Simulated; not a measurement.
# Single-point calculation, with input and output: NaI

- system: NaI (Fm-3m, 2 atoms in the cell)
- method: DFT PBEsol, spin-orbit coupling, plane waves, PAW

The structure derives from an entry of the Crystallography Open Database. It belongs to a series of runs on one base structure; here: states of the whole zone by energy, transport at constant relaxation time. Figures and captions count atoms from 1; the log counts them from 0 in places.

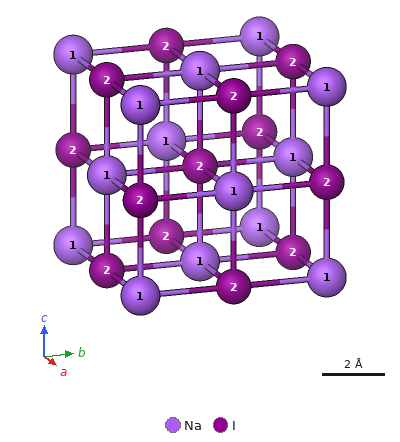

**Figure 1.** The structure (ball-and-stick view of the cell 4 times as large as that of the calculation, set on its symmetry axes, seen slightly off an axis; atoms are numbered from 1 in the order of the input).

## Input
```yaml
crystal:
  lattice:
    - [0.0, 3.2364007687, 3.2364007687]
    - [3.2364007687, 0.0, 3.2364007687]
    - [3.2364007687, 3.2364007687, 0.0]
  atoms:
    - { symbol: Na, position: [0.0, 0.0, 0.0] }
    - { symbol: I, position: [0.5, 0.5, 0.5] }
basis:
  ecutwfc: 420
  ecutrho_ratio: 4
kpoints:
  mp_grid: { grid: [8, 8, 8] }
hamiltonian:
  xc: pbesol
scf:
  occupations: { method: gaussian, width: 0.05 }
output:
  forces: true
  stress: true
  eigenvalues: true
  populations: true
  states_by_energy: { minimum_broadening: 0.05 }
magnetization:
  noncollinear: true
  spin_orbit: true
```

Run on 4 threads of Arm Neoverse N1, 98 GiB of memory available, shared host.

Command:
```bash
dft run input.yaml --threads 4 --pin off --max-ram 9216MiB --backend cpu --events-out ev --progress --plain --runs-dir out
```

## What the program printed
```
Engine: dft, aarch64-unknown-linux-gnu
Pseudopotentials: kind: paw_fr
Pseudopotential: Na, paw_fr, valence charge 9, recommended cutoff 420 eV (normal), Na.paw#standard-fr
Pseudopotential: I, paw_fr, valence charge 17, recommended cutoff 420 eV (normal), I.paw#standard-fr
Functional definition: PBEsol
  exchange = pbesol_x
  correlation = pbesol_c
non-collinear run that drives no moment, with spin-orbit: no starting moment large enough to seed its density (crystal.atoms[].spin), no starting occupations that ask for one, no magnetisation constraint and no magnetic field, so the semilocal B_xc is pinned to zero
Crystal: 2 atoms, lattice volume = 67.798 Å³
Basis set: ecut = 420 eV, 1363 PW (Γ), exchange–correlation on 64×64×64 points (8 copies of the dense FFT grid, shifted against one another)
Bands: 34, of which v1, the nominal top of the filled ones, is band 26 counted from 1 (25 counted from 0)
Symmetry: 48 space group operations + 48 with time reversal
Magnetic group: BNS 225.117 (UNI 1619), of the structure as read, at distance tolerance 4.1e-5 Å
k-points: 29 of 512
Projection manifold: j_resolved (fully-relativistic pseudo-atomic orbitals)
Non-local potential: Na, projectors of the file, l = 0: 3, l = 1: 4, l = 2: 2
Non-local potential: I, projectors of the file, l = 0: 2, l = 1: 4, l = 2: 4, l = 3: 4
PAW form: soft (Blöchl's): semilocal exchange-correlation on the pseudo side does not see the compensation charge
PAW frozen core: Na, regenerated for the run's functional, and the local potential with it (the file was generated under x = pbe(κ = 0.804, μ = 0.2195149727645171), c = pbe(β = 0.06672455060314922))
PAW frozen core: I, regenerated for the run's functional, and the local potential with it (the file was generated under x = pbe(κ = 0.804, μ = 0.2195149727645171), c = pbe(β = 0.06672455060314922))
PAW one-centre angular grid: Na, 110 points (default); XC on 96 Gauss nodes
PAW one-centre angular grid: I, 590 points (default); XC on 64 Gauss nodes
Initial density: superposition of atomic densities (chi_scale 0.1, normalization cell, long waves kept (reshape's long-wave potential 0.00 eV rms))
Initial wavefunctions: pseudopotential atomic-orbital guess
Functional: x = pbesol(κ = 0.804, μ = 0.12345679012345678), c = pbesol(β = 0.046)
SCF iter   1: F=—  HF=-8914.767221 eV  |F-HF|=—  |Δ(HF+E_count)|=         —  Δρ=5.52e-2  dr2=2.14e0  dr2_m=0.00e0 (ungated)  ethr=3.10e-3  |M|=0.00e0 ∫|m|=0.00e0 μB  |m|>n=0.0e0 m-floor=0.0e0 τ_xc=0.0e0  β_m=0.30  ⟨swp⟩=12.6  Hψ=3087  notcnv=0  defer=4
preconditioner: auto → none  [insulator: Δε(μ)=2.125 eV  Ē_g=9.788 eV  σ=0.050 eV  W_gap=1.00  n_scr=14 (ndim 8)  ℏωp=12.8 eV  f_vac=0.008  D(μ)=0.00/eV (n_scr^D=0)  ε∞_Penn≈2.7]
SCF iter   2: F=—  HF=-8913.895066 eV  |F-HF|=—  |Δ(HF+E_count)|=   8.72e-1  Δρ=2.69e-2  dr2=4.81e-1  dr2_m=0.00e0 (ungated)  ethr=3.10e-3  |M|=0.00e0 ∫|m|=0.00e0 μB  |m|>n=0.0e0 m-floor=0.0e0 τ_xc=0.0e0  β_m=0.42  ⟨swp⟩=3.0  Hψ=964  notcnv=0  defer=92
SCF iter   3: F=—  HF=-8913.668858 eV  |F-HF|=—  |Δ(HF+E_count)|=   2.26e-1  Δρ=5.46e-3  dr2=1.98e-2  dr2_m=0.00e0 (ungated)  ethr=1.85e-3  |M|=0.00e0 ∫|m|=0.00e0 μB  |m|>n=0.0e0 m-floor=0.0e0 τ_xc=0.0e0  β_m=0.61  ⟨swp⟩=3.0  Hψ=853  notcnv=0  defer=92
SCF iter   4: F=—  HF=-8913.664676 eV  |F-HF|=—  |Δ(HF+E_count)|=   4.18e-3  Δρ=1.19e-3  dr2=1.11e-3  dr2_m=0.00e0 (ungated)  ethr=7.62e-5  |M|=0.00e0 ∫|m|=0.00e0 μB  |m|>n=0.0e0 m-floor=0.0e0 τ_xc=0.0e0  β_m=0.59  ⟨swp⟩=2.6  Hψ=916  notcnv=0  defer=92
SCF iter   5: F=—  HF=-8913.664682 eV  |F-HF|=—  |Δ(HF+E_count)|=   6.26e-6  Δρ=2.53e-4  dr2=3.75e-5  dr2_m=0.00e0 (ungated)  ethr=4.25e-6  |M|=0.00e0 ∫|m|=0.00e0 μB  |m|>n=0.0e0 m-floor=0.0e0 τ_xc=0.0e0  β_m=0.79  ⟨swp⟩=2.1  Hψ=661  notcnv=0  defer=92
SCF iter   6: F=—  HF=-8913.664705 eV  |F-HF|=—  |Δ(HF+E_count)|=   2.21e-5  Δρ=2.23e-5  dr2=4.44e-7  dr2_m=0.00e0 (ungated)  ethr=1.44e-7  |M|=0.00e0 ∫|m|=0.00e0 μB  |m|>n=0.0e0 m-floor=0.0e0 τ_xc=0.0e0  β_m=0.82  ⟨swp⟩=2.0  Hψ=609  notcnv=0  defer=92
SCF iter   7: F=-8913.664704 eV  HF=-8913.664704 eV  |F-HF|=2.37e-9  |Δ(HF+E_count)|=   2.77e-7  Δρ=2.69e-6  dr2=2.54e-9  dr2_m=0.00e0 (ungated)  ethr=3.85e-10  |M|=0.00e0 ∫|m|=0.00e0 μB  |m|>n=0.0e0 m-floor=0.0e0 τ_xc=0.0e0  ⟨swp⟩=13.0  Hψ=2707  notcnv=0
SCF 1 converged in 7 iterations: F = -8913.664704 eV  dr2 = 2.54e-9
  greatest PAW one-centre occupation: 0.999 electrons in one spin orbital (limit 2), on the Na atom at site 0 (counted from 0), in its partial waves of l = 0
```

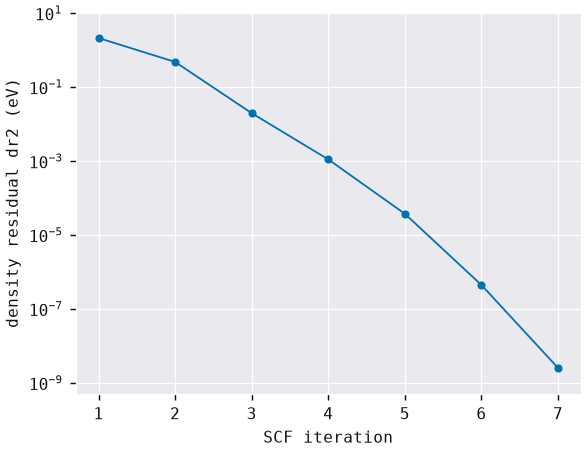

**Figure 2.** Convergence of the self-consistent field: density residual dr2 against the SCF iteration. The residual falls at every step.

```
NSCF: frozen V_eff on 8 k-points
SCF converged after 7 iterations
Magnetization: |M| = 0.0000 μB,  M = (+0.0000, +0.0000, +0.0000) μB
Absolute magnetization: 0.0000 μB (∫|m|)
  site 0: m = (+0.0000, +0.0000, +0.0000) μB, |m| = 0.0000 μB  (R = 1.34 Å)
  site 1: m = (+0.0000, +0.0000, +0.0000) μB, |m| = 0.0000 μB  (R = 1.34 Å)
Free energy (F): -8913.664704 eV
Harris-Foulkes:  -8913.664704 eV  (|F-HF|=2.37e-9)
Internal energy: -8913.664704 eV  (E = F + TS)
E sigma→0 (E₀):  -8913.664704 eV
Fermi energy:    4.867458 eV
--- Per-component energies (eV) ---
  E_band       = -614.499566
  E_kinetic    = 310.325069
  E_local      = -3353.080383  (includes V_loc(G=0)·N_el)
  E_nonlocal   = 28.444327
  E_hartree    = 1518.023826
  E_xc         = -165.624608
  E_vxc        = -178.108675  (∫ρ·V_xc dr)
  E_paw        = -4994.374009  (= ΣΔE_a)
  E_vpaw       = -458.129022  (= ΣTr[D̂ρ^β])
  E_aug_tail   = -0.000011  (compensation charges beyond the density's cutoff)
  E_ewald      = -2257.849582
  E_core_change = 0.470667  (= ΣΔE_core)
  E_smearing   = -0.000000  (= −TS)
  E_closure    = -0.000000  (closes the sum)
  Σ components = -8913.664704   (vs F -8913.664704, Δ=0.00e0)
--- Forces (eV/Å), atoms counted from 1 ---
  atom   1  Na     0.00000000    -0.00000000     0.00000000
  atom   2  I      0.00000000    -0.00000000    -0.00000000
  max |Σ_I F_I| component: 8.74e-29 eV/Å
--- Stress (GPa, compression-positive) ---
       -0.487439       0.000000       0.000000
        0.000000      -0.487439      -0.000000
       -0.000000       0.000000      -0.487439
  P = ⅓ Tr σ = -0.4874 GPa (-4.874 kbar)
--- Band table (eV; the first three rows and the last of 29) ---
  k-point 0: bands = ["-47.2283", "-47.2283", "-41.0593", "-41.0593", "-41.0593", "-41.0593", "-39.3449", "-39.3449", "-39.3449", "-39.3449", "-39.3426", "-39.3426", "-19.4259", "-19.4259", "-19.2478", "-19.2478", "-19.2478", "-19.2478", "-8.1003", "-8.1003", "2.1886", "2.1886", "3.2825", "3.2825", "3.2825", "3.2825", "6.4519", "6.4519", "10.8063", "10.8063", "10.8063", "10.8063", "10.8380", "10.8380"]
  k-point 1: bands = ["-47.2283", "-47.2283", "-41.0593", "-41.0593", "-41.0592", "-41.0592", "-39.3449", "-39.3449", "-39.3448", "-39.3448", "-39.3426", "-39.3426", "-19.4262", "-19.4262", "-19.2484", "-19.2484", "-19.2478", "-19.2478", "-8.0571", "-8.0571", "1.9997", "1.9997", "2.9523", "2.9523", "3.2339", "3.2339", "6.9836", "6.9836", "10.4220", "10.4220", "10.9582", "10.9582", "10.9820", "10.9820"]
  k-point 2: bands = ["-47.2283", "-47.2283", "-41.0592", "-41.0592", "-41.0592", "-41.0592", "-39.3449", "-39.3449", "-39.3448", "-39.3448", "-39.3425", "-39.3425", "-19.4269", "-19.4269", "-19.2497", "-19.2497", "-19.2480", "-19.2480", "-7.9490", "-7.9490", "1.4239", "1.4239", "2.5876", "2.5876", "3.1228", "3.1228", "7.7459", "7.7459", "10.3489", "10.3489", "10.8495", "10.8495", "10.8770", "10.8770"]
  k-point 28: bands = ["-47.2282", "-47.2282", "-41.0592", "-41.0592", "-41.0591", "-41.0591", "-39.3448", "-39.3448", "-39.3448", "-39.3448", "-39.3424", "-39.3424", "-19.4284", "-19.4284", "-19.2508", "-19.2508", "-19.2501", "-19.2501", "-7.6990", "-7.6990", "1.0548", "1.0548", "1.7487", "1.7487", "2.1383", "2.1383", "8.7296", "8.7296", "10.2304", "10.2304", "10.3983", "10.3983", "10.7739", "10.7739"]
--- Löwdin populations: 2 sites ---
  site symbol       q [e]
     0     Na      8.3724
     1      I     17.5841
  spilling = 0.001672 (of n_electrons = 26.000000)
```

## File populations.tsv
```
# site	symbol	l	j	q
# orbitals = lowdin
# n_electrons = 26.000000
# spilling = 0.001672
0	Na	0_2S	0.5	1.997165
0	Na	0_3S	0.5	0.375733
0	Na	1_2P	0.5	1.999855
0	Na	1_2P	1.5	3.999652
1	I	0_5S	0.5	1.912746
1	I	1_5P	0.5	1.908683
1	I	1_5P	1.5	3.763150
1	I	2_4D	1.5	3.999831
1	I	2_4D	2.5	5.999719
```

## Key numbers

- outcome: converged
- space group (tolerance 0.01 Å): Fm-3m (225)
- electrons treated: 26
- free energy: −8913.6647 eV
- Fermi energy: 4.867 eV
- gap on the k-point mesh: 3.17 eV
- net moment of the cell: 0.00 μB
- integrated absolute moment: 0.00 μB
- pressure: −0.49 GPa
- largest force (length of the vector): under 0.001 eV/Å
- wall time: 5.8 min (CPU time 22 min)
- peak memory: 1.2 GiB
